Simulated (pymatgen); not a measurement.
# X-ray and neutron powder patterns of BaO₂

BaO₂, orthorhombic, space group Cmmm (No. 65), a = 3.875 Å, b = 7.921 Å and c = 3.664 Å (computed by DFT). Both patterns were computed from this one structure by kinematic theory, for Cu Kα radiation (1.5418 Å) and neutrons of 2.0775 Å (nuclear scattering alone). The axis Q = 4π sin θ/λ doesn’t depend on the wavelength, so lines of the same planes stand at the same place.

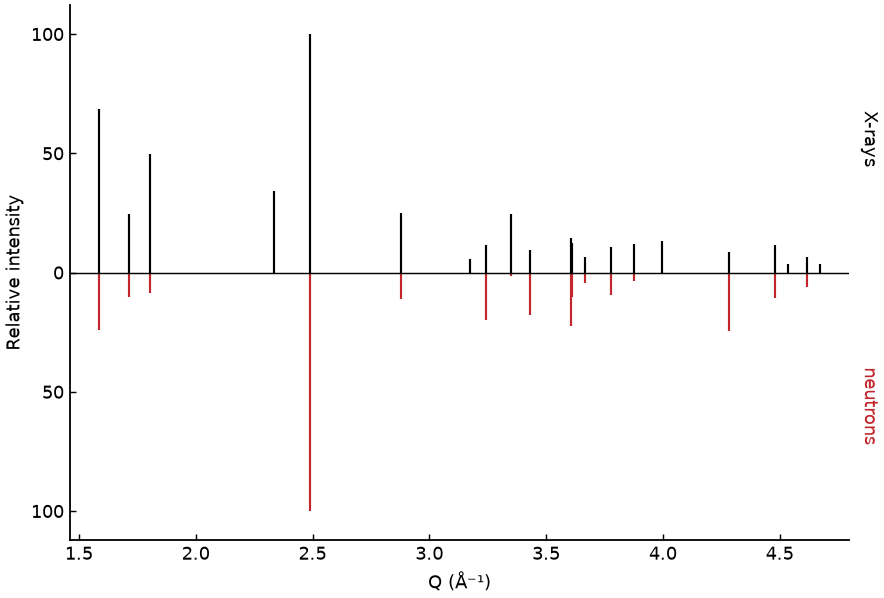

(111), at d = 2.524 Å, is the strongest line with both in the range shown. (020) goes from 68 % with X-rays to 24 % with neutrons. X-rays scatter from electrons, so Ba with 56 of them outweighs O with 8, and the atoms' scattering falls off towards high Q. Neutrons scatter from nuclei, without such a fall-off, and with scattering lengths that have nothing to do with the number of electrons: 5.1 fm for Ba and 5.8 fm for O. The X-ray pattern was computed with B factors of 0.2 to 0.4 Å², the neutron pattern with B factors of 0.5 to 0.9 Å². Both patterns are scaled to their strongest line in the range shown, and some weak lines are left out. The run says nothing on whether this crystal structure is the stable one.

What the underlying runs cost (pymatgen, BaO2), all on 1 thread of Arm Neoverse V1, shared host:

| run | wall time |
| --- | --- |
| X-ray powder pattern | 1.4 s |
| neutron powder pattern | 1.5 s |
